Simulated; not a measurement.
CH₆ClFSi₂: molecular dynamics (part 1 of 2)

System: CH₆ClFSi₂, SMILES F[SiH2]C[SiH2]Cl.
Method: RKS PBE/6-31G*.

The geometry comes from this level: PBE0-D4/def2-TZVP. Figures and captions count atoms from 1; the log counts them from 0 in places.

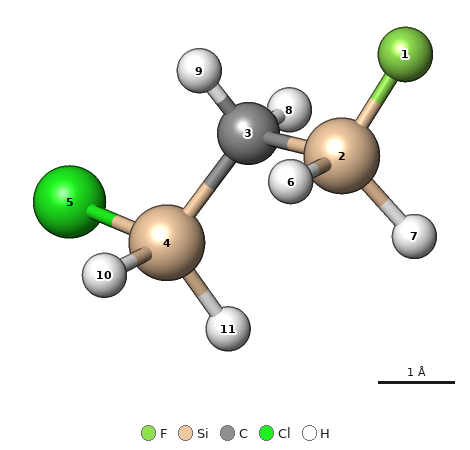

Fig. 1: The input geometry (ball-and-stick view, seen at a tilt; atoms are numbered from 1 in the order of the input). Bond lengths as drawn: Cl–Si 2.06 Å, C–H 1.10 Å, C–Si 1.86 Å, F–Si 1.60 Å and H–Si 1.48 Å.

**Input file**
```yaml
crystal:
  periodic: [false, false, false]
  atoms:
    - {symbol: F, position_ang: [-2.790409, -0.889636, 0.264569]}
    - {symbol: Si, position_ang: [-1.446065, -0.535567, -0.530686]}
    - {symbol: C, position_ang: [-0.153592, 0.021346, 0.680737]}
    - {symbol: Si, position_ang: [1.500193, 0.473533, -0.040408]}
    - {symbol: Cl, position_ang: [2.776852, 1.058731, 1.464110]}
    - {symbol: H, position_ang: [-1.770733, 0.539855, -1.499048]}
    - {symbol: H, position_ang: [-1.015554, -1.760982, -1.246767]}
    - {symbol: H, position_ang: [0.003174, -0.778389, 1.413552]}
    - {symbol: H, position_ang: [-0.537587, 0.892653, 1.223357]}
    - {symbol: H, position_ang: [1.378683, 1.608335, -0.986057]}
    - {symbol: H, position_ang: [2.120338, -0.686879, -0.722760]}
basis:
  gaussian: {orbitals: "6-31G*"}
hamiltonian: {xc: {name: PBE}}
md: {timestep: 2 fs, n_steps: 20, ensemble: nvt_nose_hoover, temperature: 300, initial_velocities: maxwell_boltzmann, seed: 650}
```

Launched with:
```bash
dft run in.yaml --threads 4 --pin off --events-out ev --progress --plain --max-ram 10444MiB
```

**What the program printed**
```
Functional definition: PBE
  name "PBE"
  cite "Perdew, Burke & Ernzerhof, Phys. Rev. Lett. 77, 3865 (1996) doi:10.1103/PhysRevLett.77.3865"
  parent pbe
  parameter kappa = 0.804
  parameter beta = 0.06672455060314922
  exchange = pbe_x(kappa = kappa, mu = beta*pi^2/3)
  correlation = pbe_c(beta = beta)
1198 factors; their error is unknown
mean field evaluation 1: about -32106.4973 eV, gradient 5.7e1 eV
mean field evaluation 2: about -32095.6703 eV, gradient 8.5e1 eV
mean field evaluation 4: about -32113.4540 eV, gradient 5.1e0 eV
mean field evaluation 8: about -32113.4156 eV, gradient 1.8e-1 eV
mean field evaluation 16: about -32113.4157 eV, gradient 5.6e-5 eV
mean field -32113.41568960 eV, -1180.1462593379 hartree, gradient 5.6e-5 eV, S^2 0.000000; 0 other end points of the search recorded, 0 dependent functions left out
the calculation of the forces begins
reference -32113.41573024 eV, -1180.1462608314 hartree; 33, 33 occupied and 66, 66 virtual orbitals, 1198 factors
md step     0: t =     0.00 fs  T =   300.0 K  F+E_penalty+E_count = -32113.41568960 eV  E_kin = 0.349002 eV  conserved = -32113.06668760 eV  (26 SCF iters)
these checks for a lower state are left out or cut short: starts, cluster_reference, orbital_swaps, neighbouring_geometries, increment
1198 factors; their error is unknown
mean field -32113.36335732 eV, -1180.1443361619 hartree, gradient 1.5e-5 eV, S^2 0.000000; 0 other end points of the search recorded, 0 dependent functions left out
[... from here on the field's lines of each further geometry are left out, up to the last ...]
md step     1: t =     2.00 fs  T =   261.3 K  F+E_penalty+E_count = -32113.36335732 eV  E_kin = 0.303971 eV  conserved = -32113.05939045 eV  (29 SCF iters)
md step     2: t =     4.00 fs  T =   184.8 K  F+E_penalty+E_count = -32113.26922038 eV  E_kin = 0.214941 eV  conserved = -32113.05431451 eV  (28 SCF iters)
md step     3: t =     6.00 fs  T =   144.2 K  F+E_penalty+E_count = -32113.22100562 eV  E_kin = 0.167808 eV  conserved = -32113.05331149 eV  (28 SCF iters)
md step     4: t =     8.00 fs  T =   144.2 K  F+E_penalty+E_count = -32113.22612095 eV  E_kin = 0.167801 eV  conserved = -32113.05857319 eV  (29 SCF iters)
md step     5: t =    10.00 fs  T =   136.2 K  F+E_penalty+E_count = -32113.21659270 eV  E_kin = 0.158448 eV  conserved = -32113.05860040 eV  (28 SCF iters)
md step     6: t =    12.00 fs  T =   130.4 K  F+E_penalty+E_count = -32113.20199988 eV  E_kin = 0.151744 eV  conserved = -32113.05097265 eV  (28 SCF iters)
md step     7: t =    14.00 fs  T =   177.0 K  F+E_penalty+E_count = -32113.26590518 eV  E_kin = 0.205962 eV  conserved = -32113.06104218 eV  (29 SCF iters)
md step     8: t =    16.00 fs  T =   196.5 K  F+E_penalty+E_count = -32113.28918651 eV  E_kin = 0.228549 eV  conserved = -32113.06227377 eV  (28 SCF iters)
md step     9: t =    18.00 fs  T =   161.8 K  F+E_penalty+E_count = -32113.24050206 eV  E_kin = 0.188260 eV  conserved = -32113.05445450 eV  (29 SCF iters)
md step    10: t =    20.00 fs  T =   147.4 K  F+E_penalty+E_count = -32113.22348233 eV  E_kin = 0.171480 eV  conserved = -32113.05477887 eV  (29 SCF iters)
md step    11: t =    22.00 fs  T =   157.2 K  F+E_penalty+E_count = -32113.23750275 eV  E_kin = 0.182827 eV  conserved = -32113.05808230 eV  (28 SCF iters)
md step    12: t =    24.00 fs  T =   151.1 K  F+E_penalty+E_count = -32113.23263292 eV  E_kin = 0.175769 eV  conserved = -32113.06097919 eV  (29 SCF iters)
md step    13: t =    26.00 fs  T =   117.1 K  F+E_penalty+E_count = -32113.18420335 eV  E_kin = 0.136195 eV  conserved = -32113.05280494 eV  (28 SCF iters)
md step    14: t =    28.00 fs  T =   128.4 K  F+E_penalty+E_count = -32113.19627374 eV  E_kin = 0.149331 eV  conserved = -32113.05243632 eV  (29 SCF iters)
md step    15: t =    30.00 fs  T =   188.6 K  F+E_penalty+E_count = -32113.27527646 eV  E_kin = 0.219360 eV  conserved = -32113.06239845 eV  (30 SCF iters)
md step    16: t =    32.00 fs  T =   200.6 K  F+E_penalty+E_count = -32113.28417643 eV  E_kin = 0.233404 eV  conserved = -32113.05854156 eV  (28 SCF iters)
md step    17: t =    34.00 fs  T =   196.3 K  F+E_penalty+E_count = -32113.27204811 eV  E_kin = 0.228343 eV  conserved = -32113.05285661 eV  (29 SCF iters)
md step    18: t =    36.00 fs  T =   225.7 K  F+E_penalty+E_count = -32113.31145972 eV  E_kin = 0.262575 eV  conserved = -32113.05958029 eV  (28 SCF iters)
md step    19: t =    38.00 fs  T =   228.8 K  F+E_penalty+E_count = -32113.31495069 eV  E_kin = 0.266203 eV  conserved = -32113.06117055 eV  (29 SCF iters)
the calculation of the forces begins
reference -32113.25950548 eV, -1180.1405196773 hartree; 33, 33 occupied and 66, 66 virtual orbitals, 1198 factors
1198 factors; their error is unknown
mean field evaluation 192: about -32113.2595 eV, gradient 1.7e-4 eV
mean field -32113.25946448 eV, -1180.1405181704 hartree, gradient 1.7e-5 eV, S^2 0.000000; 1 other end points of the search recorded, 0 dependent functions left out
the calculation of the forces begins
reference -32113.25950548 eV, -1180.1405196773 hartree; 33, 33 occupied and 66, 66 virtual orbitals, 1198 factors
md step    20: t =    40.00 fs  T =   187.4 K  F+E_penalty+E_count = -32113.25946448 eV  E_kin = 0.217998 eV  conserved = -32113.05552842 eV  (26 SCF iters)
```

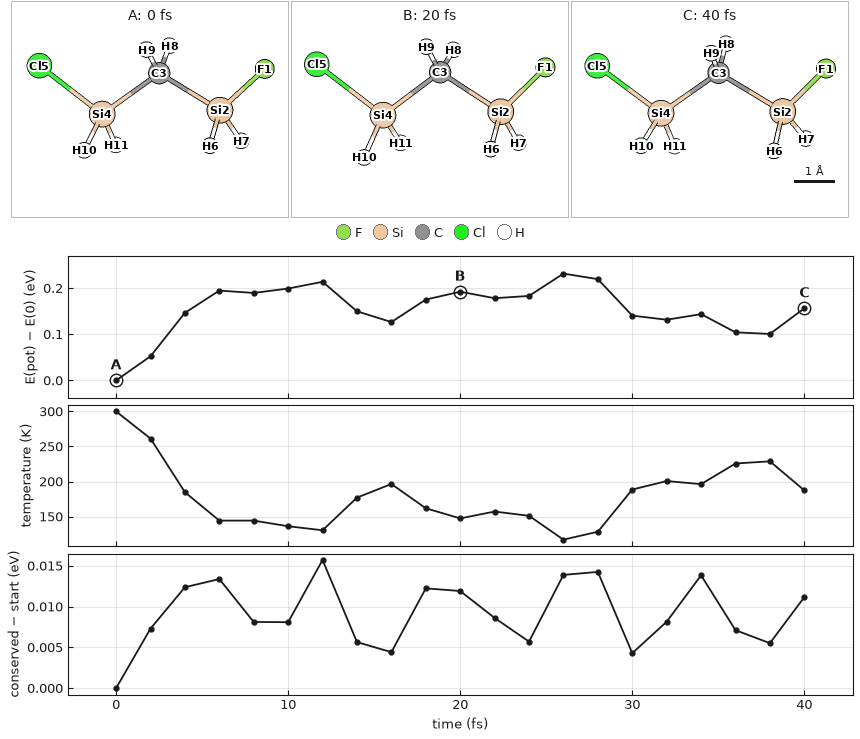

Fig. 2: Frames of the molecular dynamics (ball-and-stick, seen at a tilt) above the curves, on which the letters mark them. The trajectory kept here has 21 frames over 40 fs. The temperature starts at 300 K, ranges from 117 to 300 K and averages 175 K over the second half. The potential energy ends 0.156 eV above its first value. The conserved quantity stays within 0.016 eV. After an unweighted best fit of the last frame on the first, the root-mean-square displacement is 0.11 Å.

```
Total energy: -32113.25950548 eV, -1180.1405196773 hartree
Atom 0 at    -2.820745    -0.909330     0.268436 Å, force    -0.955444     0.059616     0.463418 eV/Å
Atom 1 at    -1.505875    -0.568822    -0.575462 Å, force     1.814397    -0.946533     0.351599 eV/Å
Atom 2 at    -0.171506     0.069605     0.689326 Å, force    -0.268581    -1.116311    -0.693932 eV/Å
Atom 3 at     1.513365     0.494367    -0.013522 Å, force    -0.704205     0.980743     0.351870 eV/Å
Atom 4 at     2.842151     1.062120     1.475031 Å, force     0.176660    -0.062552     0.253030 eV/Å
Atom 5 at    -1.779526     0.412510    -1.640390 Å, force    -0.122750     0.419364    -0.197141 eV/Å
Atom 6 at    -1.079937    -1.890996    -1.193150 Å, force     0.016677     0.353341     0.011301 eV/Å
Atom 7 at     0.045428    -0.704537     1.478467 Å, force    -0.597770     0.454355    -0.328613 eV/Å
Atom 8 at    -0.699565     0.934520     1.094498 Å, force     0.219871     0.421954     0.598468 eV/Å
Atom 9 at     1.386508     1.692523    -0.868588 Å, force     0.027810     0.228242    -0.368477 eV/Å
Atom 10 at     2.093615    -0.606386    -0.749422 Å, force     0.393336    -0.792217    -0.441524 eV/Å
Dipole moment:    -0.156258    -0.040547    -0.225989 e Å
```

**Trajectory as extended XYZ (Å, eV, eV/Å), 19 of the 21 frames kept, from step=0 to step=20**
```
11
Properties=species:S:1:pos:R:3:forces:R:3 step=0 time_fs=0.0 energy=-32113.41569 temperature=300.0
F    -2.7904   -0.8896    0.2646   -0.8224  -0.2138   0.5111
Si   -1.4461   -0.5356   -0.5307    0.3062   0.0577  -0.3925
C    -0.1536    0.0213    0.6807    0.0481   0.0125  -0.0292
Si    1.5002    0.4735   -0.0404   -0.0879  -0.0527  -0.2074
Cl    2.7769    1.0587    1.4641    0.3639   0.1624   0.3886
H    -1.7707    0.5399   -1.4990    0.0134   0.2427  -0.2138
H    -1.0156   -1.7610   -1.2468    0.1668  -0.2246  -0.1625
H     0.0032   -0.7784    1.4136    0.0356  -0.2278   0.2435
H    -0.5376    0.8927    1.2234   -0.1194   0.2502   0.1894
H     1.3787    1.6083   -0.9861   -0.0177   0.1986  -0.1869
H     2.1203   -0.6869   -0.7228    0.1134  -0.2052  -0.1404
11
Properties=species:S:1:pos:R:3:forces:R:3 step=1 time_fs=2.0 energy=-32113.36336 temperature=261.3
F    -2.7861   -0.8865    0.2631   -1.0323  -0.3205   0.6719
Si   -1.4461   -0.5379   -0.5268    0.1805   0.4181  -1.0451
C    -0.1641    0.0214    0.6706   -0.1796   0.8917   0.3081
Si    1.4945    0.4735   -0.0462    0.3230  -0.1392  -0.5267
Cl    2.7846    1.0599    1.4703    0.1485   0.0935   0.1531
H    -1.8048    0.5465   -1.5186    0.1859  -0.1046   0.1269
H    -0.9960   -1.7497   -1.2410    0.1561  -0.3405  -0.2331
H     0.0159   -0.7544    1.3998    0.1066  -0.8000   0.5296
H    -0.6241    0.8521    1.2598    0.3633  -0.0207  -0.2880
H     1.3641    1.6246   -1.0122    0.0820  -0.1855   0.0849
H     2.1523   -0.7397   -0.7202   -0.3340   0.5079   0.2183
11
Properties=species:S:1:pos:R:3:forces:R:3 step=2 time_fs=4.0 energy=-32113.26922 temperature=184.8
F    -2.7839   -0.8841    0.2630   -1.1329  -0.3964   0.7507
Si   -1.4460   -0.5397   -0.5244    0.1050   0.3741  -1.6278
C    -0.1751    0.0242    0.6615   -0.0870   0.5824   1.2719
Si    1.4893    0.4733   -0.0527    0.5506  -0.0521  -0.5337
Cl    2.7926    1.0613    1.4766   -0.0518   0.0308  -0.0698
H    -1.8318    0.5492   -1.5332    0.3082  -0.3196   0.3420
H    -0.9704   -1.7515   -1.2441    0.0463  -0.1982  -0.1488
H     0.0328   -0.7610    1.4063   -0.0438  -0.3668  -0.0363
H    -0.6967    0.8108    1.2853    0.7179  -0.0732  -0.5536
H     1.3527    1.6338   -1.0350    0.1541  -0.4224   0.2582
H     2.1716   -0.7731   -0.7093   -0.5665   0.8415   0.3471
11
Properties=species:S:1:pos:R:3:forces:R:3 step=3 time_fs=6.0 energy=-32113.22101 temperature=144.2
F    -2.7840   -0.8824    0.2645   -1.1095  -0.4360   0.7400
Si   -1.4456   -0.5409   -0.5242    0.0932  -0.0020  -1.9261
C    -0.1864    0.0290    0.6564    0.3842  -0.2816   1.7673
Si    1.4849    0.4729   -0.0600    0.5374   0.1416  -0.1520
Cl    2.8005    1.0626    1.4828   -0.2254  -0.0201  -0.2680
H    -1.8470    0.5396   -1.5348    0.3310  -0.3024   0.3310
H    -0.9431   -1.7609   -1.2529   -0.1090   0.0597   0.0104
H     0.0480   -0.7817    1.4114   -0.2451   0.2209  -0.6295
H    -0.7419    0.7666    1.2895    0.7022   0.2902  -0.3679
H     1.3472    1.6268   -1.0480    0.1827  -0.4092   0.2458
H     2.1691   -0.7743   -0.6851   -0.5418   0.7388   0.2490
11
Properties=species:S:1:pos:R:3:forces:R:3 step=4 time_fs=8.0 energy=-32113.22612 temperature=144.2
F    -2.7864   -0.8817    0.2674   -0.9658  -0.4401   0.6433
Si   -1.4452   -0.5422   -0.5266    0.0939  -0.4629  -1.7979
C    -0.1965    0.0329    0.6571    0.9384  -0.8638   1.2841
Si    1.4812    0.4728   -0.0674    0.2729   0.4822   0.5777
Cl    2.8082    1.0639    1.4887   -0.3674  -0.0597  -0.4373
H    -1.8495    0.5184   -1.5237    0.2471  -0.0613   0.0948
H    -0.9199   -1.7680   -1.2613   -0.2254   0.2352   0.1290
H     0.0538   -0.7940    1.3924   -0.2922   0.2967  -0.6157
H    -0.7601    0.7336    1.2797    0.3800   0.8468   0.1239
H     1.3487    1.6042   -1.0516    0.1686  -0.1581   0.0495
H     2.1459   -0.7472   -0.6514   -0.2502   0.1850  -0.0514
11
Properties=species:S:1:pos:R:3:forces:R:3 step=6 time_fs=12.0 energy=-32113.20200 temperature=130.4
F    -2.7965   -0.8828    0.2768   -0.4190  -0.3592   0.2456
Si   -1.4440   -0.5470   -0.5382   -0.1945  -0.7103  -0.6698
C    -0.2074    0.0334    0.6679    0.5614   0.5804  -0.0379
Si    1.4743    0.4752   -0.0788   -0.2596   1.0752   1.9237
Cl    2.8222    1.0664    1.4991   -0.5759  -0.1202  -0.7035
H    -1.8320    0.4826   -1.5042   -0.0187   0.5021  -0.4863
H    -0.9005   -1.7555   -1.2626   -0.1897   0.0399   0.0662
H     0.0374   -0.8031    1.3071    0.0231  -0.6904   0.6552
H    -0.7580    0.7686    1.2823    0.5313   0.3203   0.0233
H     1.3694    1.5547   -1.0639    0.0890   0.4289  -0.3857
H     2.0884   -0.7039   -0.6052    0.4526  -1.0667  -0.6308
```

Cost: the run behind this (11 atoms in its input) took 20 s of wall time on 4 threads of Arm Neoverse V2. The host was shared, and the program was a development build.
